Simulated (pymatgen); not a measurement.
# Replacing Ni by Cu in Mg₂Ni₃Si: what the powder lines tell

Mg₂Ni₃Si in the trigonal space group R3̄m; a = 4.949 Å and c = 10.965 Å (computed by DFT). Kinematic patterns for neutrons of 1.909 Å, with 50 % of the Ni atoms replaced at random by Cu. Each pattern is scaled to its strongest line.

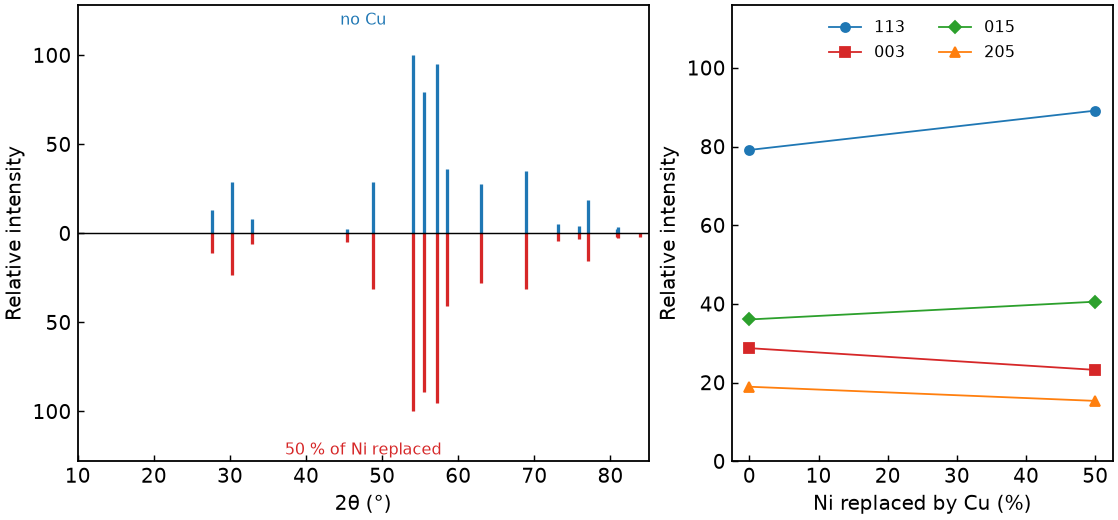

(113) at 55.53° changes most, from 79 % of the strongest line to 89 %. For neutrons Ni has a scattering length of 10.3 fm and Cu one of 7.7 fm, so the site's average goes to 9.0 fm. The cell was kept fixed, so the lines stay where they are; in a real solid solution the lattice constants would change too and shift them. The run says nothing on whether this crystal structure is the stable one.

What the underlying runs cost (pymatgen, neutron powder pattern, Mg2SiNi3): 2 runs, 1.2 s each, on 1 thread of Arm Neoverse V2, shared host.
